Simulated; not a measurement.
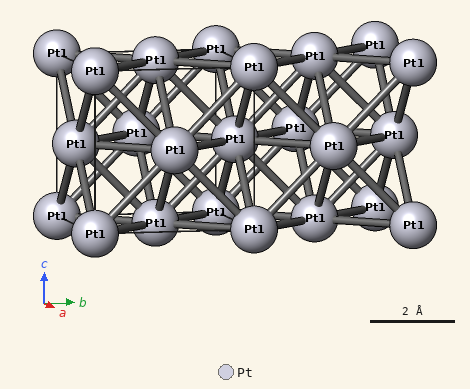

**Figure 1.** The input geometry (ball-and-stick view of the cell 4 times as large as that of the calculation, set on its symmetry axes, repeated 1 × 2 × 1, seen slightly off an axis; atoms are numbered from 1 in the order of the input). Near neighbours in the crystal (not all of them lie inside the picture): Pt has 12 Pt at 2.77 Å.

# Single-point calculation, with input and output: Pt

Pt (Fm-3m, 1 atom in the cell), computed with DFT r2SCAN, scalar-relativistic, plane waves, PAW, no spin polarisation.

The structure derives from an entry of the Crystallography Open Database. Figures and captions count atoms from 1; the log counts them from 0 in places.

## Input
```yaml
crystal:
  lattice:
    - [0.0, 1.9609, 1.9609]
    - [1.9609, 0.0, 1.9609]
    - [1.9609, 1.9609, 0.0]
  atoms:
    - { symbol: Pt, position: [0.0, 0.0, 0.0] }
basis:
  ecutwfc: 500
kpoints:
  mp_grid: { grid: [8, 8, 8] }
hamiltonian:
  xc: r2scan
scf:
  occupations: { method: gaussian, width: 0.1 }
output:
  forces: true
  stress: true
  eigenvalues: true
```

Machine: 2 threads of Intel Xeon (Granite Rapids), 16 GiB of memory available, shared host.

Command:
```bash
dft run input.yaml --threads 2 --pin off --max-ram 5120MiB --backend cpu --events-out ev --progress --plain --runs-dir out
```

## What the program printed
```
Engine: dft, x86_64-unknown-linux-gnu
Pseudopotentials: kind: paw
Pseudopotential: Pt, paw, valence charge 18, recommended cutoff 500 eV (meta_gga), Pt.paw
Functional definition: r2SCAN
  parameter k0 = 0.174
  parameter k1 = 0.065
  parameter a1 = 4.9479
  exchange = r2scan_x(k0 = k0, k1 = k1, a1 = a1)
  correlation = r2scan_c
Crystal: 1 atoms, lattice volume = 15.080 Å³
Basis set: ecut = 500 eV, 387 PW (Γ), exchange–correlation on 96×96×96 points (64 copies of the dense FFT grid, shifted against one another)
Bands: 13, of which v1, the nominal top of the filled ones, is band 9 counted from 1 (8 counted from 0)
Symmetry: 48 space group operations
Space group: Fm-3m (ITA 225), of the structure as read, at distance tolerance 2.5e-5 Å
k-points: 29 of 512
Non-local potential: Pt, projectors of the file, l = 0: 3, l = 1: 2, l = 2: 2, l = 3: 1
PAW form: soft (Blöchl's): semilocal exchange-correlation on the pseudo side does not see the compensation charge
PAW frozen core: Pt, regenerated for the run's functional (the file was generated under x = pbe(κ = 0.804, μ = 0.2195149727645171), c = pbe(β = 0.06672455060314922))
PAW one-centre angular grid: Pt, 590 points (default); XC on 160 Gauss nodes
Initial density: superposition of atomic densities (neutral atoms: chi_scale 0, normalization atom), corrected by the library's trained network
Initial wavefunctions: pseudopotential atomic-orbital guess
Functional: x = r2scan, c = r2scan; τ floored in thin density (d = 2e-4 eV/Å³)
SCF iter   1: F=—  HF=-12536.760193 eV  |F-HF|=—  |Δ(HF+E_count)|=         —  Δρ=1.03e-2  dr2=1.05e-2  dr2_τ=1.14e-2  ethr=1.77e-3  ⟨swp⟩=4.9  Hψ=2047  notcnv=0
preconditioner: auto → none  [metal: Δε(μ)=0.024 eV  Ē_g=14.848 eV  σ=0.100 eV  W_gap=0.14  n_scr=8 (ndim 8)  ℏωp=30.2 eV  f_vac=0.000  D(μ)=1.77/eV (n_scr^D=26)  sad-step TF]
SCF iter   2: F=—  HF=-12536.767963 eV  |F-HF|=—  |Δ(HF+E_count)|=   7.77e-3  Δρ=5.17e-3  dr2=2.14e-3  dr2_τ=3.66e-4  ethr=5.83e-5  ⟨swp⟩=2.7  Hψ=795  notcnv=0  defer=1
SCF iter   3: F=—  HF=-12536.768475 eV  |F-HF|=—  |Δ(HF+E_count)|=   5.12e-4  Δρ=8.83e-4  dr2=6.30e-5  dr2_τ=5.07e-6  ethr=1.19e-5  ⟨swp⟩=2.0  Hψ=512  notcnv=0  defer=1
SCF iter   4: F=—  HF=-12536.768517 eV  |F-HF|=—  |Δ(HF+E_count)|=   4.23e-5  Δρ=1.32e-4  dr2=1.95e-6  dr2_τ=2.92e-7  ethr=3.50e-7  ⟨swp⟩=2.0  Hψ=530  notcnv=0  defer=1
iter 5 did not close the SCF: its close was put off for the readings that it lacked (scf_convergence_deferred on its scf_iter line)
SCF iter   5: F=-12536.768518 eV  HF=-12536.768517 eV  |F-HF|=6.47e-8  |Δ(HF+E_count)|=   7.05e-8  Δρ=2.76e-5  dr2=4.36e-8  dr2_τ=9.02e-9  ethr=1.09e-8  ⟨swp⟩=2.7  Hψ=620  notcnv=0  defer=1
SCF iter   6: F=-12536.768518 eV  HF=-12536.768518 eV  |F-HF|=7.43e-9  |Δ(HF+E_count)|=   7.03e-8  Δρ=1.30e-5  dr2=1.20e-8  dr2_τ=1.04e-9  ethr=2.42e-10  ⟨swp⟩=2.7  Hψ=1335  notcnv=0
SCF 1 converged in 6 iterations: F = -12536.768518 eV  dr2 = 1.20e-8
  greatest PAW one-centre occupation: 1.000 electrons in one spin orbital (limit 2), on the Pt atom at site 0 (counted from 0), in its partial waves of l = 0
```

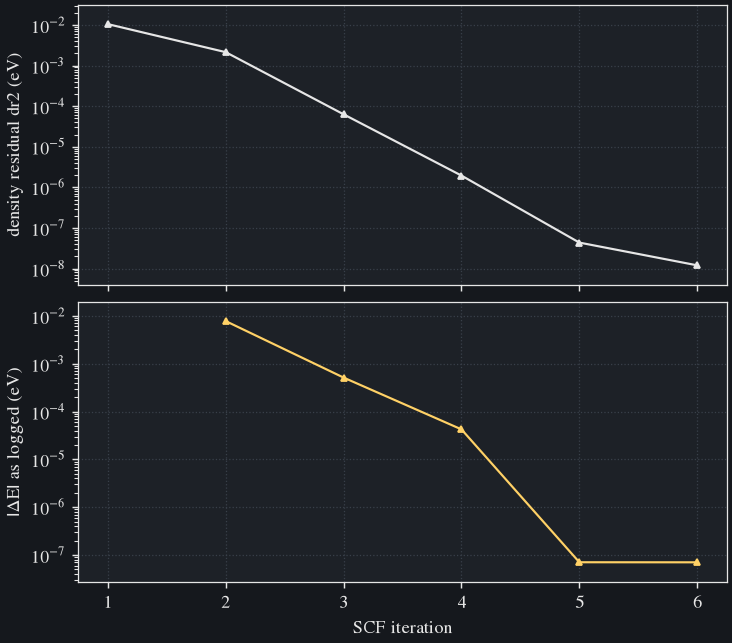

**Figure 2.** Convergence of the self-consistent field: density residual dr2 and size of the energy change against the SCF iteration. The residual falls at every step.

```
SCF converged after 6 iterations
Free energy (F): -12536.768518 eV
Harris-Foulkes:  -12536.768518 eV  (|F-HF|=7.43e-9)
Internal energy: -12536.760124 eV  (E = F + TS)
E sigma→0 (E₀):  -12536.764321 eV
Entropy (-TS):   -0.008394 eV (-8.394 meV/atom)
Fermi energy:    23.053165 eV
--- Per-component energies (eV) ---
  E_band       = -147.914089
  E_kinetic    = 638.056817
  E_local      = -1464.245451  (includes V_loc(G=0)·N_el)
  E_nonlocal   = 201.778701
  E_hartree    = 545.215327
  E_xc         = -250.400518
  E_vxc        = -337.955948  (∫ρ·V_xc dr)
  E_paw        = -9479.792302  (= ΣΔE_a)
  E_vpaw       = -297.565994  (= ΣTr[D̂ρ^β])
  E_aug_tail   = 0.000140  (compensation charges beyond the density's cutoff)
  E_vtau       = 21.583656  (kinetic-family band-sum trace: ∫τ·v_τ [+ j·A + Jᵃ·Aᵃ] dr)
  E_ewald      = -2727.141345
  E_core_change = -0.231494  (= ΣΔE_core)
  E_smearing   = -0.008394  (= −TS)
  E_closure    = -0.000000  (closes the sum)
  Σ components = -12536.768518   (vs F -12536.768518, Δ=0.00e0)
--- Forces (eV/Å), atoms counted from 1 ---
  atom   1  Pt    -0.00000000     0.00000000     0.00000000
  max |Σ_I F_I| component: 6.57e-32 eV/Å
--- Stress (GPa, compression-positive) ---
        3.243804       0.000000       0.000000
        0.000000       3.243804       0.000000
        0.000000      -0.000000       3.243804
  P = ⅓ Tr σ = 3.2438 GPa (32.438 kbar)
--- Band table (eV; the first three rows and the last of 29) ---
  k-point 0: bands = ["-77.4967", "-30.8618", "-30.8618", "-30.8618", "12.6432", "19.1742", "19.1742", "19.1742", "21.3371", "21.3371", "38.4794", "43.6415", "43.6415"]
  k-point 1: bands = ["-77.4911", "-30.9381", "-30.8727", "-30.8727", "13.2819", "18.9272", "19.4014", "19.4014", "21.2370", "21.2370", "39.3879", "41.1776", "44.5975"]
  k-point 2: bands = ["-77.4777", "-31.1199", "-30.8990", "-30.8990", "14.7570", "18.8536", "19.5449", "19.5449", "21.5492", "21.5492", "37.1860", "40.2746", "46.7404"]
  k-point 28: bands = ["-77.4462", "-31.2005", "-31.2005", "-31.0576", "17.2680", "18.3967", "18.3967", "20.9850", "23.6185", "30.6800", "31.8339", "31.8339", "35.8133"]
```

## Results in brief

```json
{"quantity": "outcome", "value": "converged"}
{"quantity": "space group (tolerance 0.01 Å)", "value": "Fm-3m (225)"}
{"quantity": "electrons treated", "value": "18"}
{"quantity": "free energy", "value": "−12536.7685 eV"}
{"quantity": "Fermi energy", "value": "23.053 eV"}
{"quantity": "gap on the k-point mesh", "value": "none (metallic)"}
{"quantity": "pressure", "value": "3.24 GPa"}
{"quantity": "largest force (length of the vector)", "value": "under 0.001 eV/Å"}
{"quantity": "wall time", "value": "0.67 s (CPU time 1.1 s)"}
{"quantity": "peak memory", "value": "0.37 GiB"}
```

## Notes

Spin–orbit coupling is left out, which matters for Pt.
